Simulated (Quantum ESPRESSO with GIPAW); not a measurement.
# Si₃N₄: how strain moves the NMR lines

Si₃N₄ in the cubic space group Fd3̄m. Shieldings were computed by the GIPAW method with PBEsol in Quantum ESPRESSO, with the atoms relaxed in each cell. The cell was strained equally along all axes, from −2.0 to 2.0 %. Lines are parabolas through the points.

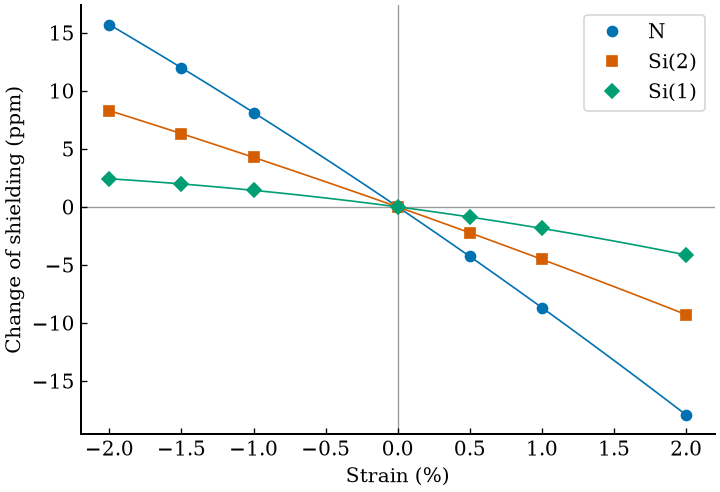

N moves most, by −8.4 ppm for 1 % of strain near zero. Its mean bond grows from 1.802 to 1.874 Å over the series, so a bond longer by 0.01 Å goes with −4.64 ppm of shielding. The shift changes the opposite way, as it counts down from a reference: δ = σ(reference) − σ. Zero strain is the given cell, which needn't be this functional's own rest cell.

Measured cost of this study's runs, whether or not they are used above (PBEsol, Si3N4, 14 atoms, k-mesh 5×5×5, cutoff 55 Ry), all on 4 MPI ranks of Arm Neoverse V1, shared host:

| program | run | runs | wall time |
| --- | --- | --- | --- |
| Quantum ESPRESSO's pw.x | SCF | 7 | 32 to 48 s each |
| Quantum ESPRESSO's gipaw.x | NMR shieldings | 7 | 4.3 to 6.8 min each |

Each time is that of one step. Some steps read the files of earlier runs, which need not all be listed here.

[This study's Quantum ESPRESSO runs used a patched development version (8.0dev).]
